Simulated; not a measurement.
# Si_Ga (+1) in a 72-atom cell of GaN (P6_3mc)

One charge state (+1) of a substitutional impurity in GaN (P6_3mc), run in a cell of 72 host atoms with 1 Ga taken out and 1 Si put in.

Calculated with an electronic-structure code; plane-wave PAW DFT, r2SCAN; relaxation and single points of a defect supercell at fixed charge in a uniform background.

## 1. The starting structure

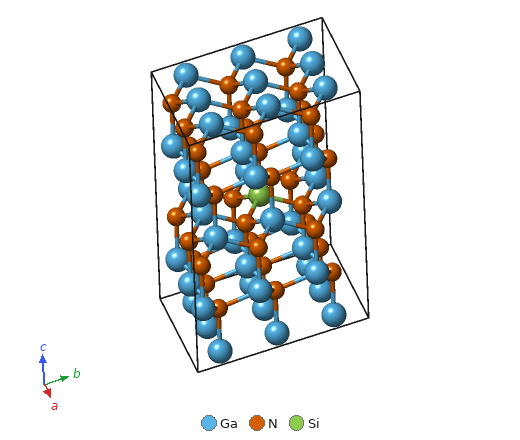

Start, viewed slightly off an axis; gallium blue, nitrogen orange, silicon green. Some periodic images of atoms are drawn too.

The cell holds 72 atoms: 35 Ga, 36 N and 1 Si. Cell: a = 9.550 Å, b = 9.550 Å, c = 10.368 Å, α = 90.0°, β = 90.0°, γ = 120.0°. It derives from GaN (space group P6_3mc). Nearest the centre at fractional (0.444, 0.556, 0.500): Si34 at 0.00 Å, N11 at 1.95 Å, N43 at 1.95 Å, N35 at 1.95 Å, N40 at 1.95 Å, Ga9 at 3.18 Å, Ga13 at 3.18 Å, Ga41 at 3.18 Å. The cell carries charge +1.

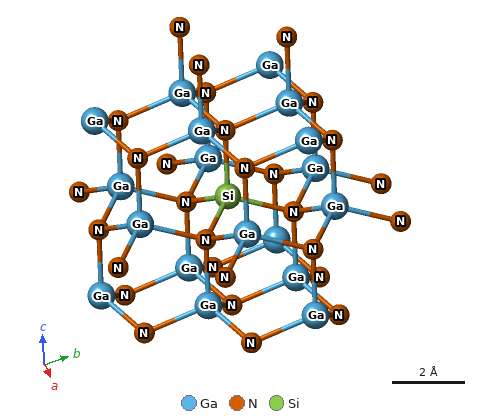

The atoms within 5 Å of the centre.

Coordinates:

```xyz
72
Lattice="9.5498 0.0000 0.0000 -4.7749 8.2704 0.0000 0.0000 0.0000 10.3677" Properties=species:S:1:pos:R:3 pbc="T T T"
Ga    1.5916    0.9189    2.5873
Ga    0.0000    1.8379    5.1792
N     1.5916    0.9189    4.5405
N     0.0000    1.8379    1.9486
Ga    1.5916    0.9189    7.7711
Ga    0.0000    1.8379   10.3630
N     1.5916    0.9189    9.7243
N     0.0000    1.8379    7.1324
Ga    0.0000    3.6757    2.5873
Ga   -1.5916    4.5947    5.1792
N     0.0000    3.6757    4.5405
N    -1.5916    4.5947    1.9486
Ga    0.0000    3.6757    7.7711
Ga   -1.5916    4.5947   10.3630
N     0.0000    3.6757    9.7243
N    -1.5916    4.5947    7.1324
Ga   -1.5916    6.4325    2.5873
Ga   -3.1833    7.3515    5.1792
N    -1.5916    6.4325    4.5405
N    -3.1833    7.3515    1.9486
Ga   -1.5916    6.4325    7.7711
Ga   -3.1833    7.3515   10.3630
N    -1.5916    6.4325    9.7243
N    -3.1833    7.3515    7.1324
Ga    4.7749    0.9189    2.5873
Ga    3.1833    1.8379    5.1792
N     4.7749    0.9189    4.5405
N     3.1833    1.8379    1.9486
Ga    4.7749    0.9189    7.7711
Ga    3.1833    1.8379   10.3630
N     4.7749    0.9189    9.7243
N     3.1833    1.8379    7.1324
Ga    3.1833    3.6757    2.5873
Si    1.5916    4.5947    5.1792
N     3.1833    3.6757    4.5405
N     1.5916    4.5947    1.9486
Ga    3.1833    3.6757    7.7711
Ga    1.5916    4.5947   10.3630
N     3.1833    3.6757    9.7243
N     1.5916    4.5947    7.1324
Ga    1.5916    6.4325    2.5873
Ga    0.0000    7.3515    5.1792
N     1.5916    6.4325    4.5405
N     0.0000    7.3515    1.9486
Ga    1.5916    6.4325    7.7711
Ga    0.0000    7.3515   10.3630
N     1.5916    6.4325    9.7243
N     0.0000    7.3515    7.1324
Ga    7.9582    0.9189    2.5873
Ga    6.3665    1.8379    5.1792
N     7.9582    0.9189    4.5405
N     6.3665    1.8379    1.9486
Ga    7.9582    0.9189    7.7711
Ga    6.3665    1.8379   10.3630
N     7.9582    0.9189    9.7243
N     6.3665    1.8379    7.1324
Ga    6.3665    3.6757    2.5873
Ga    4.7749    4.5947    5.1792
N     6.3665    3.6757    4.5405
N     4.7749    4.5947    1.9486
Ga    6.3665    3.6757    7.7711
Ga    4.7749    4.5947   10.3630
N     6.3665    3.6757    9.7243
N     4.7749    4.5947    7.1324
Ga    4.7749    6.4325    2.5873
Ga    3.1833    7.3515    5.1792
N     4.7749    6.4325    4.5405
N     3.1833    7.3515    1.9486
Ga    4.7749    6.4325    7.7711
Ga    3.1833    7.3515   10.3630
N     4.7749    6.4325    9.7243
N     3.1833    7.3515    7.1324
```

Known beforehand: the electronic dielectric constant, (5.83, 5.83, 6.02), and the static one, (10.10, 10.10, 11.19), computed on the host (DFPT, PBEsol, on the r2SCAN cell), and a cell off the functional's own equilibrium shifts the ionic part.

The cell's shortest repeat is 9.5 Å.

## 2. Geometry, r2SCAN

Each atom starts 0.05 Å or so off its site in a random direction: a symmetric start keeps its symmetry, and would miss off-centre moves and Jahn–Teller distortions. Forces are taken at one point at (¼, ¼, ¼). The cell holds 1 electron fewer than the neutral one, with a uniform background that keeps it neutral on the whole.

qp1.relax/input.yaml reads:

```yaml
crystal:
  lattice:
    - [9.54981763, 0.0, 0.0]
    - [-4.77490882, 8.27038467, 0.0]
    - [0.0, 0.0, 10.36766323]
  atoms:
    - { symbol: Ga, position: [0.22222222, 0.11111111, 0.24955312] }
    - { symbol: Ga, position: [0.11111111, 0.22222222, 0.49955312] }
    - { symbol: "N", position: [0.22222222, 0.11111111, 0.43794688] }
    - { symbol: "N", position: [0.11111111, 0.22222222, 0.18794688] }
    - { symbol: Ga, position: [0.22222222, 0.11111111, 0.74955312] }
    - { symbol: Ga, position: [0.11111111, 0.22222222, 0.99955312] }
    - { symbol: "N", position: [0.22222222, 0.11111111, 0.93794688] }
    - { symbol: "N", position: [0.11111111, 0.22222222, 0.68794688] }
    - { symbol: Ga, position: [0.22222222, 0.44444444, 0.24955312] }
    - { symbol: Ga, position: [0.11111111, 0.55555556, 0.49955312] }
    - { symbol: "N", position: [0.22222222, 0.44444444, 0.43794688] }
    - { symbol: "N", position: [0.11111111, 0.55555556, 0.18794688] }
    - { symbol: Ga, position: [0.22222222, 0.44444444, 0.74955312] }
    - { symbol: Ga, position: [0.11111111, 0.55555556, 0.99955312] }
    - { symbol: "N", position: [0.22222222, 0.44444444, 0.93794688] }
    - { symbol: "N", position: [0.11111111, 0.55555556, 0.68794688] }
    - { symbol: Ga, position: [0.22222222, 0.77777778, 0.24955312] }
    - { symbol: Ga, position: [0.11111111, 0.88888889, 0.49955312] }
    - { symbol: "N", position: [0.22222222, 0.77777778, 0.43794688] }
    - { symbol: "N", position: [0.11111111, 0.88888889, 0.18794688] }
    - { symbol: Ga, position: [0.22222222, 0.77777778, 0.74955312] }
    - { symbol: Ga, position: [0.11111111, 0.88888889, 0.99955312] }
    - { symbol: "N", position: [0.22222222, 0.77777778, 0.93794688] }
    - { symbol: "N", position: [0.11111111, 0.88888889, 0.68794688] }
    - { symbol: Ga, position: [0.55555556, 0.11111111, 0.24955312] }
    - { symbol: Ga, position: [0.44444444, 0.22222222, 0.49955312] }
    - { symbol: "N", position: [0.55555556, 0.11111111, 0.43794688] }
    - { symbol: "N", position: [0.44444444, 0.22222222, 0.18794688] }
    - { symbol: Ga, position: [0.55555556, 0.11111111, 0.74955312] }
    - { symbol: Ga, position: [0.44444444, 0.22222222, 0.99955312] }
    - { symbol: "N", position: [0.55555556, 0.11111111, 0.93794688] }
    - { symbol: "N", position: [0.44444444, 0.22222222, 0.68794688] }
    - { symbol: Ga, position: [0.55555556, 0.44444444, 0.24955312] }
    - { symbol: Si, position: [0.44444444, 0.55555556, 0.49955312] }
    - { symbol: "N", position: [0.55555556, 0.44444444, 0.43794688] }
    - { symbol: "N", position: [0.44444444, 0.55555556, 0.18794688] }
    - { symbol: Ga, position: [0.55555556, 0.44444444, 0.74955312] }
    - { symbol: Ga, position: [0.44444444, 0.55555556, 0.99955312] }
    - { symbol: "N", position: [0.55555556, 0.44444444, 0.93794688] }
    - { symbol: "N", position: [0.44444444, 0.55555556, 0.68794688] }
    - { symbol: Ga, position: [0.55555556, 0.77777778, 0.24955312] }
    - { symbol: Ga, position: [0.44444444, 0.88888889, 0.49955312] }
    - { symbol: "N", position: [0.55555556, 0.77777778, 0.43794688] }
    - { symbol: "N", position: [0.44444444, 0.88888889, 0.18794688] }
    - { symbol: Ga, position: [0.55555556, 0.77777778, 0.74955312] }
    - { symbol: Ga, position: [0.44444444, 0.88888889, 0.99955312] }
    - { symbol: "N", position: [0.55555556, 0.77777778, 0.93794688] }
    - { symbol: "N", position: [0.44444444, 0.88888889, 0.68794688] }
    - { symbol: Ga, position: [0.88888889, 0.11111111, 0.24955312] }
    - { symbol: Ga, position: [0.77777778, 0.22222222, 0.49955312] }
    - { symbol: "N", position: [0.88888889, 0.11111111, 0.43794688] }
    - { symbol: "N", position: [0.77777778, 0.22222222, 0.18794688] }
    - { symbol: Ga, position: [0.88888889, 0.11111111, 0.74955312] }
    - { symbol: Ga, position: [0.77777778, 0.22222222, 0.99955312] }
    - { symbol: "N", position: [0.88888889, 0.11111111, 0.93794688] }
    - { symbol: "N", position: [0.77777778, 0.22222222, 0.68794688] }
    - { symbol: Ga, position: [0.88888889, 0.44444444, 0.24955312] }
    - { symbol: Ga, position: [0.77777778, 0.55555556, 0.49955312] }
    - { symbol: "N", position: [0.88888889, 0.44444444, 0.43794688] }
    - { symbol: "N", position: [0.77777778, 0.55555556, 0.18794688] }
    - { symbol: Ga, position: [0.88888889, 0.44444444, 0.74955312] }
    - { symbol: Ga, position: [0.77777778, 0.55555556, 0.99955312] }
    - { symbol: "N", position: [0.88888889, 0.44444444, 0.93794688] }
    - { symbol: "N", position: [0.77777778, 0.55555556, 0.68794688] }
    - { symbol: Ga, position: [0.88888889, 0.77777778, 0.24955312] }
    - { symbol: Ga, position: [0.77777778, 0.88888889, 0.49955312] }
    - { symbol: "N", position: [0.88888889, 0.77777778, 0.43794688] }
    - { symbol: "N", position: [0.77777778, 0.88888889, 0.18794688] }
    - { symbol: Ga, position: [0.88888889, 0.77777778, 0.74955312] }
    - { symbol: Ga, position: [0.77777778, 0.88888889, 0.99955312] }
    - { symbol: "N", position: [0.88888889, 0.77777778, 0.93794688] }
    - { symbol: "N", position: [0.77777778, 0.88888889, 0.68794688] }
  host:
    repeats: [3, 3, 2]
    atoms:
      - { symbol: Ga, position: [0.66666667, 0.33333333, 0.49910624] }
      - { symbol: Ga, position: [0.33333333, 0.66666667, 0.99910624] }
      - { symbol: "N", position: [0.66666667, 0.33333333, 0.87589376] }
      - { symbol: "N", position: [0.33333333, 0.66666667, 0.37589376] }
total_charge: 1
basis:
  ecutwfc: 500
  xc_grid: 2
hamiltonian:
  xc: r2scan
  pseudopotentials: { kind: paw, paw: { folder: soft_1 } }
kpoints:
  mp_grid: { grid: [1, 1, 1], shift: [0.25, 0.25, 0.25] }
scf:
  occupations: { method: fixed }
  max_iter: 80
output:
  forces: true
  charged_corrections:
    epsilon: [5.83, 5.83, 6.02]
    static_epsilon: [10.1, 10.1, 11.19]
    defect_position: [0.444444, 0.555556, 0.499553]
relax:
  f_tol: 0.02
  max_steps: 80
  random_displacement: { amplitude: 0.05, seed: 8878 }
checkpoint:
  write: "../qp1.relax.run"
  compress: false
  write_wavefunctions: true
  write_every: 100000
```

On the command line:

```
dft run input.yaml --threads 4 --pin off --max-ram 15073MiB --backend cpu --events-out ev --progress --plain --runs-dir out
```

Numbers of over 12 decimals in the logs are rounded to 6 here.

The log of the run:

```text
[... repeated set-up lines and file paths are left out, and long positions are rounded to six places ...]
Engine: dft, aarch64-unknown-linux-gnu
Pseudopotentials: kind: paw
Pseudopotential: Ga, paw, valence charge 13, recommended cutoff 500 eV (meta_gga), soft_1/Ga.paw
Pseudopotential: N, paw, valence charge 5, recommended cutoff 500 eV (meta_gga), soft_1/N.paw
Pseudopotential: Si, paw, valence charge 4, recommended cutoff 500 eV (meta_gga), soft_1/Si.paw
Functional definition: r2SCAN
  parameter k0 = 0.174
  parameter k1 = 0.065
  parameter a1 = 4.9479
  exchange = r2scan_x(k0 = k0, k1 = k1, a1 = a1)
  correlation = r2scan_c
Crystal: 72 atoms, lattice volume = 818.845 Å³
Basis set: ecut = 500 eV, 20899 PW (Γ), exchange–correlation on 144×144×160 points (8 copies of the dense FFT grid, shifted against one another)
Bands: 391, of which v1, the nominal top of the filled ones, is band 319 counted from 1 (318 counted from 0)
Symmetry: 1 space group operations
k-points: 1
Non-local potential: Ga, projectors of the file, l = 0: 2, l = 1: 2, l = 2: 3, l = 3: 1
Non-local potential: N, projectors of the file, l = 0: 2, l = 1: 2, l = 2: 1
Non-local potential: Si, projectors of the file, l = 0: 2, l = 1: 2, l = 2: 1
PAW form: soft (Blöchl's): semilocal exchange-correlation on the pseudo side does not see the compensation charge
PAW frozen core: Ga, regenerated for the run's functional (the file was generated under x = pbe(κ = 0.804, μ = 0.219515), c = pbe(β = 0.066725))
PAW frozen core: N, regenerated for the run's functional (the file was generated under x = pbe(κ = 0.804, μ = 0.219515), c = pbe(β = 0.066725))
PAW frozen core: Si, regenerated for the run's functional (the file was generated under x = pbe(κ = 0.804, μ = 0.219515), c = pbe(β = 0.066725))
PAW one-centre angular grid: Ga, 590 points (default); XC on 160 Gauss nodes
PAW one-centre angular grid: N, 302 points (default); XC on 160 Gauss nodes
PAW one-centre angular grid: Si, 302 points (default); XC on 160 Gauss nodes
Initial density: superposition of atomic densities (chi_scale 0.1, normalization cell, long waves kept (reshape's long-wave potential 0.10 eV rms))
Initial wavefunctions: pseudopotential atomic-orbital guess
Functional: x = r2scan, c = r2scan; τ floored in thin density (d = 2e-4 eV/Å³)
SCF iter   1: F=—  HF=-147230.545891 eV  |F-HF|=—  |Δ(HF+E_count)|=         —  Δρ=1.21e-1  dr2=9.71e1  dr2_τ=1.02e1  ethr=3.10e-3  ⟨swp⟩=4.0  Hψ=1034  notcnv=0  defer=68
preconditioner: auto → Resta (q_TF=auto, 2.617 Å⁻¹)  ε∞=4.3  [insulator: Δε(μ)=4.505 eV  Ē_g=17.981 eV  n_scr=236 (ndim 8)  ℏωp=32.8 eV  f_vac=0.000  ε∞_Penn≈4.3]
SCF iter   2: F=—  HF=-147209.155517 eV  |F-HF|=—  |Δ(HF+E_count)|=    2.14e1  Δρ=5.29e-2  dr2=1.36e1  dr2_τ=1.37e0  ethr=3.10e-3  ⟨swp⟩=3.0  Hψ=754  notcnv=0  defer=69
SCF iter   3: F=—  HF=-147209.883546 eV  |F-HF|=—  |Δ(HF+E_count)|=   7.28e-1  Δρ=1.82e-2  dr2=2.13e0  dr2_τ=1.44e-1  ethr=2.13e-3  ⟨swp⟩=2.0  Hψ=432  notcnv=0  defer=68
SCF iter   4: F=—  HF=-147209.744306 eV  |F-HF|=—  |Δ(HF+E_count)|=   1.39e-1  Δρ=4.06e-3  dr2=8.79e-2  dr2_τ=4.47e-3  ethr=3.34e-4  ⟨swp⟩=4.0  Hψ=647  notcnv=0  defer=70
SCF iter   5: F=—  HF=-147209.797832 eV  |F-HF|=—  |Δ(HF+E_count)|=   5.35e-2  Δρ=1.72e-3  dr2=2.44e-2  dr2_τ=2.88e-3  ethr=1.38e-5  ⟨swp⟩=3.0  Hψ=749  notcnv=0  defer=70
SCF iter   6: F=—  HF=-147209.789392 eV  |F-HF|=—  |Δ(HF+E_count)|=   8.44e-3  Δρ=3.60e-4  dr2=1.26e-3  dr2_τ=4.57e-5  ethr=3.82e-6  ⟨swp⟩=3.0  Hψ=646  notcnv=0  defer=70
SCF iter   7: F=—  HF=-147209.790253 eV  |F-HF|=—  |Δ(HF+E_count)|=   8.61e-4  Δρ=1.39e-4  dr2=1.40e-4  dr2_τ=1.32e-5  ethr=1.97e-7  ⟨swp⟩=2.0  Hψ=641  notcnv=0  defer=70
SCF iter   8: F=—  HF=-147209.790260 eV  |F-HF|=—  |Δ(HF+E_count)|=   6.85e-6  Δρ=6.22e-5  dr2=3.06e-5  dr2_τ=2.23e-6  ethr=2.19e-8  ⟨swp⟩=2.0  Hψ=643  notcnv=0  defer=70
SCF iter   9: F=-147209.790261 eV  HF=-147209.790263 eV  |F-HF|=1.92e-6  |Δ(HF+E_count)|=   3.53e-6  Δρ=1.96e-5  dr2=3.41e-6  dr2_τ=2.55e-7  ethr=1.57e-9  ⟨swp⟩=4.0  Hψ=1203  notcnv=0
SCF 1 converged in 9 iterations: F = -147209.790261 eV  dr2 = 3.41e-6
  greatest PAW one-centre occupation: 0.994 electrons in one spin orbital (limit 2), on the Ga atom at site 36 (counted from 0), in its partial waves of l = 2
relax step   1: F+E_penalty+E_count = -147209.79026130 eV  Δ(F+E_penalty+E_count) = +0.000e0 eV  max|allowed force component| = 3.262e0 eV/Å  Δτ_max = 0.0000 Å  (9 SCF iters, dr2 threshold 1.00e-5 eV, accepted)
[...]
relax step   2: F+E_penalty+E_count = -147211.98241386 eV  Δ(F+E_penalty+E_count) = -2.192e0 eV  max|allowed force component| = 2.060e0 eV/Å  Δτ_max = 0.0993 Å  (6 SCF iters, dr2 threshold 1.00e-4 eV, accepted)
relax step   3: F+E_penalty+E_count = -147212.77423830 eV  Δ(F+E_penalty+E_count) = -7.918e-1 eV  max|allowed force component| = 1.811e-1 eV/Å  Δτ_max = 0.0965 Å  (6 SCF iters, dr2 threshold 1.00e-4 eV, accepted)
relax step   4: F+E_penalty+E_count = -147212.78293680 eV  Δ(F+E_penalty+E_count) = -8.698e-3 eV  max|allowed force component| = 9.350e-2 eV/Å  Δτ_max = 0.0215 Å  (7 SCF iters, dr2 threshold 2.05e-6 eV, accepted)
relax step   5: F+E_penalty+E_count = -147212.78606194 eV  Δ(F+E_penalty+E_count) = -3.125e-3 eV  max|allowed force component| = 1.203e-2 eV/Å  Δτ_max = 0.0075 Å  (6 SCF iters, dr2 threshold 5.46e-7 eV, accepted)
[...]
relax step   6: F+E_penalty+E_count = -147212.78606222 eV  Δ(F+E_penalty+E_count) = -2.802e-7 eV  max|allowed force component| = 1.201e-2 eV/Å  Δτ_max = 0.0000 Å  (3 SCF iters, accepted)
NSCF: frozen V_eff on 1 k-points
the band table was solved once a step of the walk had ended and its energy, with any forces and stress, was formed, with the checks that follow a solve (1492 applications of the Hamiltonian). They found nothing against the state; [...]
iter 1 solved again at ethr=7.27e-12 eV; its pass at ethr=3.10e-3 eV (dr2=4.64e-8 eV) is discarded
SCF iter   1: F=—  HF=-147212.786062 eV  |F-HF|=—  |Δ(HF+E_count)|=         —  Δρ=2.23e-6  dr2=4.63e-8  dr2_τ=6.68e-10  ethr=7.27e-12  ⟨swp⟩=1.0  Hψ=1086  notcnv=0
SCF iter   2: F=-147212.786062 eV  HF=-147212.786062 eV  |F-HF|=8.15e-10  |Δ(HF+E_count)|=   3.61e-9  Δρ=1.46e-6  dr2=2.08e-8  dr2_τ=2.87e-10  ethr=7.26e-12  ⟨swp⟩=3.0  Hψ=715  notcnv=0
SCF 7 converged in 2 iterations: F = -147212.786062 eV  dr2 = 2.08e-8
NSCF: frozen V_eff on 1 k-points
the band table was solved once a step of the walk had ended and its energy, with any forces and stress, was formed, with the checks that follow a solve (1108 applications of the Hamiltonian). They found nothing against the state; [...]
SCF converged after 2 iterations
Free energy (F): -147212.786062 eV
Harris-Foulkes:  -147212.786062 eV  (|F-HF|=8.15e-10)
Internal energy: -147212.786062 eV  (E = F + TS)
E sigma→0 (E₀):  -147212.786062 eV
Fermi energy:    9.082211 eV
--- Per-component energies (eV) ---
  E_band       = -544.833345
  E_kinetic    = 8569.863597
  E_local      = -50392.155573  (includes V_loc(G=0)·N_el)
  E_nonlocal   = -1803.322011
  E_hartree    = 31838.433726
  E_xc         = -4156.084551
  E_vxc        = -5020.216713  (∫ρ·V_xc dr)
  E_paw        = -75598.322521  (= ΣΔE_a)
  E_vpaw       = -15849.073657  (= ΣTr[D̂ρ^β])
  E_aug_tail   = 0.000824  (compensation charges beyond the density's cutoff)
  E_vtau       = 273.202870  (kinetic-family band-sum trace: ∫τ·v_τ [+ j·A + Jᵃ·Aᵃ] dr)
  E_ewald      = -55647.201500
  E_core_change = -23.998053  (= ΣΔE_core)
  E_smearing   = -0.000000  (= −TS)
  E_closure    = 0.000000  (closes the sum)
  E_deformation_potential = 18.031614  (in the stress; not in F)
  Σ components = -147212.786062   (vs F -147212.786062, Δ=0.00e0)
--- Forces (eV/Å), atoms counted from 1 ---
  atom   1  Ga    -0.00216344     0.00232334    -0.00131225
  atom   2  Ga    -0.00050287     0.00622138    -0.00470371
  [... 6 atoms left out ...]
  atom   9  Ga     0.00104288    -0.00316744    -0.00171793
  [... 1 atom left out ...]
  atom  11  N     -0.00701015    -0.00472002    -0.00263408
  [... 1 atom left out ...]
  atom  13  Ga     0.00417966     0.00423135    -0.00347740
  [... 19 atoms left out ...]
  atom  33  Ga    -0.00402474    -0.00176014     0.00348335
  atom  34  Si    -0.00567446     0.00168807     0.00846905
  atom  35  N      0.00715540    -0.00285930    -0.01007485
  [... 4 atoms left out ...]
  atom  40  N     -0.00055176    -0.00243115     0.00517354
  atom  41  Ga    -0.00073324    -0.00074281    -0.00465695
  [... 1 atom left out ...]
  atom  43  N      0.00344828     0.00949350     0.00283853
  [... 1 atom left out ...]
  atom  45  Ga    -0.00098928    -0.00176228    -0.00325965
  [... 27 atoms left out ...]
  max |Σ_I F_I| component: 3.80e-3 eV/Å
--- Charged-cell corrections in eV (Makov–Payne, q = +1.000 e, ε = [10.100, 10.100, 11.190]) ---
  F (periodic)     = -147212.786062  (uncorrected; the corrections below are reported, never added to it)
  E_corr1          = +0.209877  (monopole, q²α_M/2ε̄L, of the cell on which ε is isotropic)
  F Makov-Payne    = -147212.576185  (F + E_corr1; no measured alignment; for a localised charge, not one spread in a band: unchecked)
  no potential alignment in this run, which stands beside a crystal: run the host's input off dft write-host-input, and read the two finished runs by dft place-levels (neither reads a slab, a wire or a sheet, whose cell leaves a vacuum)
--- Band table (eV) ---
  k-point 0: bands = ["-7.5686", "-7.0613", "-6.9210", "-6.8885", [... 383 left out ...] "18.4285", "18.5409", "18.6799", "18.7763"]
--- Relaxed structure (6 steps of the walk, 6 accepted, 0 SCFs on fresh bases) ---
  F+E_penalty+E_count = -147212.78606222 eV   max|allowed force component| = 1.201e-2 eV/Å
  atoms:
    - { symbol: Ga, position: [0.221459, 0.110161, 0.248770] }
    - { symbol: Ga, position: [0.111221, 0.220998, 0.500115] }
    [... 6 atoms left out ...]
    - { symbol: Ga, position: [0.223859, 0.444905, 0.248821] }
    [... 1 atom left out ...]
    - { symbol: N, position: [0.239446, 0.453455, 0.442561] }
    [... 1 atom left out ...]
    - { symbol: Ga, position: [0.220487, 0.443127, 0.747052] }
    [... 19 atoms left out ...]
    - { symbol: Ga, position: [0.553859, 0.444810, 0.248786] }
    - { symbol: Si, position: [0.443638, 0.555053, 0.499396] }
    - { symbol: N, position: [0.545734, 0.452849, 0.442675] }
    [... 4 atoms left out ...]
    - { symbol: N, position: [0.443841, 0.554865, 0.672051] }
    - { symbol: Ga, position: [0.553772, 0.774795, 0.248847] }
    [... 1 atom left out ...]
    - { symbol: N, position: [0.545210, 0.759212, 0.442565] }
    [... 1 atom left out ...]
    - { symbol: Ga, position: [0.555544, 0.778143, 0.747066] }
    [... 27 atoms left out ...]
```

The job ended after 2.6 min (4 threads of Arm Neoverse V2, shared host; peak memory 2.8 GiB).

(Part 1 of 2 ends here.)

[Logs are printed without paths, hosts, clocks, repeated set-up lines and the standing remarks that a program may print on its own settings, such as how far it seeks lower states.]

[Hosts, paths, dates, database ids (printed as entryN), source tags and the programs' standing remarks are cut or masked in the printed files.]

[A defect's name tells the site on which it was built; relaxed atoms can leave that site.]

[For some hosts the program warned that the k-mesh of the response run may be too coarse for force constants and the static dielectric constant; such warnings are not shown here.]
